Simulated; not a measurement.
# A series of single points on MgS

System: MgS (Fm-3m, 2 atoms in the cell).
Method: Kohn-Sham DFT of a periodic cell, PBE, all-electron LAPW, scalar-relativistic, no spin polarisation.

The 7 runs differ only in the geometry, by an even scaling of the cell at fixed fractional positions. The structure derives from an entry of the Crystallography Open Database.

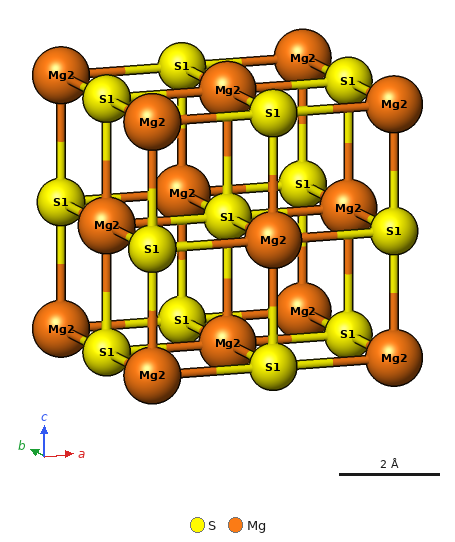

Figure 1. The structure of run 4 (ball-and-stick view of the cell 4 times as large as that of the calculation, set on its symmetry axes, seen slightly off an axis; atoms are numbered from 1 in the order of the input).

## Input of run 4
```yaml
crystal:
  lattice:
    - [0.0, 2.60165, 2.60165]
    - [2.60165, 0.0, 2.60165]
    - [2.60165, 2.60165, 0.0]
  atoms:
    - { symbol: S, position: [0.5, 0.5, 0.5] }
    - { symbol: Mg, position: [0.0, 0.0, 0.0] }
kpoints:
  mp_grid: { grid: [9, 9, 9] }
scf:
  occupations: { method: fermi_dirac, width: 0.05 }
hamiltonian:
  xc: pbe
  pseudopotentials: { kind: all_electron, lapw: { basis_error: 0.0005 } }
output:
  forces: true
  stress: true
  eigenvalues: true
```

Command:
```bash
dft run input.yaml --threads 1 --pin off --max-ram 3072MiB --backend cpu --events-out ev --progress --plain --runs-dir out
```

Lattice vectors (Å) and fractional positions of run 4:
```
   0.000000    2.601650    2.601650
   2.601650    0.000000    2.601650
   2.601650    2.601650    0.000000
S   0.500000  0.500000  0.500000
Mg  0.000000  0.000000  0.000000
```

Run 2 differs from it as follows:
```diff
-    - [0.0, 2.60165, 2.60165]
-    - [2.60165, 0.0, 2.60165]
-    - [2.60165, 2.60165, 0.0]
+    - [0.0, 2.5664882573, 2.5664882573]
+    - [2.5664882573, 0.0, 2.5664882573]
+    - [2.5664882573, 2.5664882573, 0.0]
```

## Results, with one run withheld

| run | volume per atom (Å³) | free energy per atom, from the lowest run given (meV) | pressure (GPa) | gap on the mesh (eV) |
| --- | --- | --- | --- | --- |
| 1 | 16.553 | 25.68 | 6.66 | 3.05 |
| 2 | 16.905 | ? | ? | ? |
| 3 | 17.257 | 5.17 | 2.80 | 2.96 |
| 4 | 17.609 | 0.86 | 1.15 | 2.92 |
| 5 | 17.962 | 0.00 | −0.34 | 2.87 |
| 6 | 18.314 | 2.27 | −1.70 | 2.83 |
| 7 | 18.666 | 7.37 | −2.92 | 2.79 |

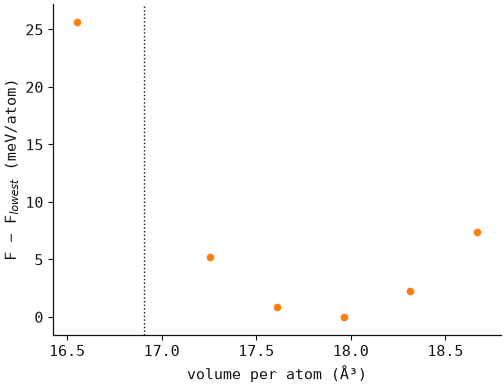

Figure 2. Free energy per atom of the runs given; the dotted line marks run 2.

Fit the runs given and predict run 2.

A cubic polynomial in V^(−2/3) (the Birch–Murnaghan form), fitted to the 6 runs given, misses them by under 0.01 meV per atom. With x = V^(−2/3) − 0.14722 Å⁻², it reads F = 0.30342 + 829.36 x + 4.3407e+05 x² + 1.6147e+05 x³ (meV per atom). At run 2 it gives 13.31 meV per atom, and the run itself gives 13.31. The slope of the fit gives a pressure −dF/dV of 4.63 GPa there, and the run prints 4.63 GPa. The fit has its minimum at 17.877 Å³ per atom, where V d²F/dV² gives 73.9 GPa: the bulk modulus at this level, since symmetry fixes the shape and the positions. The gap on the mesh goes, without turning, from 3.05 eV in run 1 to 2.79 eV in run 7; run 2 has 3.00 eV. These are gaps of this functional on this mesh, which can miss the band edges; they aren't the measured gap.

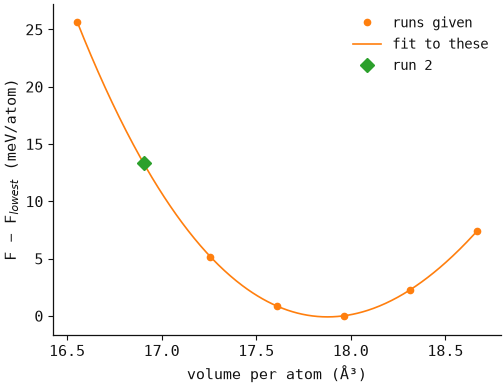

Figure 3. The fit and the withheld run.

## Output, shortened to warnings, some set-up lines, iterations and results (run 2)
```
Basis set: ecut = 205.6808940081668 eV, 259 PW (Γ), exchange–correlation at level 2
Symmetry: 48 space group operations
k-points: 35 of 729
Initial density: superposition of atomic densities (chi_scale 0.1, normalization cell, long waves kept (reshape's long-wave potential 0.00 eV rms))
[...]
SCF iter   1: F=—  HF=-16317.298960 eV  |F-HF|=—  |Δ(HF+E_count)|=         —  Δρ=4.09e-2  dr2=9.53e-1  ethr=3.97e-3  ⟨swp⟩=2.0  Hψ=3922  notcnv=0
SCF iter   2: F=—  HF=-16316.916634 eV  |F-HF|=—  |Δ(HF+E_count)|=   3.82e-1  Δρ=8.12e-3  dr2=2.42e-2  ethr=1.01e-4  ⟨swp⟩=2.0  Hψ=2934  notcnv=0
SCF iter   3: F=—  HF=-16316.915423 eV  |F-HF|=—  |Δ(HF+E_count)|=         —  Δρ=4.18e-3  dr2=7.25e-3  ethr=1.01e-4  ⟨swp⟩=2.0  Hψ=1676  notcnv=0
SCF iter   4: F=—  HF=-16316.917320 eV  |F-HF|=—  |Δ(HF+E_count)|=   1.90e-3  Δρ=3.58e-4  dr2=3.29e-5  ethr=3.02e-5  ⟨swp⟩=2.0  Hψ=1584  notcnv=0
SCF iter   5: F=—  HF=-16316.917372 eV  |F-HF|=—  |Δ(HF+E_count)|=   5.27e-5  Δρ=5.66e-5  dr2=9.07e-7  ethr=1.37e-7  ⟨swp⟩=3.0  Hψ=1626  notcnv=0
SCF iter   6: F=-16316.917373 eV  HF=-16316.917373 eV  |F-HF|=4.96e-8  |Δ(HF+E_count)|=   8.81e-7  Δρ=8.73e-6  dr2=2.68e-8  ethr=3.78e-9  ⟨swp⟩=3.0  Hψ=1618  notcnv=0
SCF 1 converged in 6 iterations: F = -16316.917373 eV  dr2 = 2.68e-8
SCF converged after 6 iterations
Free energy (F): -16316.917373 eV
Harris-Foulkes:  -16316.917373 eV  (|F-HF|=4.96e-8)
Internal energy: -16316.917373 eV  (E = F + TS)
E sigma→0 (E₀):  -16316.917373 eV
Fermi energy:    8.706590 eV
--- Per-component energies (eV) ---
  E_band       = -1560.454411
  E_kinetic    = 16374.066285
  E_xc         = -1148.268164
  E_electrostatic = -31542.715494  (all electrons and nuclei)
  E_smearing   = -0.000000  (= −TS)
  E_closure    = 0.000000  (closes the sum)
  E_atoms      = -16308.471871  (free atoms, spherical and without spin; not in F)
  Σ components = -16316.917373   (vs F -16316.917373, Δ=0.00e0)
  Basis errors (estimates in eV, not in F): energy 1.8e-4 per atom: plane waves 1.7e-4 (9.0e-5 summed), levels above the bands 2.3e-64, relativity 3.4e-8, radial functions 1.9e-5, core shells 2.8e-15; eigenvalues (radial functions only) 2.8e-6; not estimated: angular momenta, meshes, grids; target …
--- Forces (eV/Å), atoms counted from 1 ---
  atom   1  S      0.00000000    -0.00000000     0.00000000
  atom   2  Mg     0.00000000     0.00000000    -0.00000000
  max |Σ_I F_I| component: 4.19e-31 eV/Å
--- Stress (GPa, compression-positive) ---
        4.632504       0.000000       0.000000
        0.000000       4.632504       0.000000
        0.000000       0.000000       4.632504
  P = ⅓ Tr σ = 4.6325 GPa (46.325 kbar)
```

Run times: 7 timed runs behind this (PBE single point; inputs of 2 atoms) took 5.8 to 10 s of wall time each (median 7.6 s), on one thread of AMD EPYC 7R43 (Zen 3). The hosts were shared with other jobs. The program was a development build.
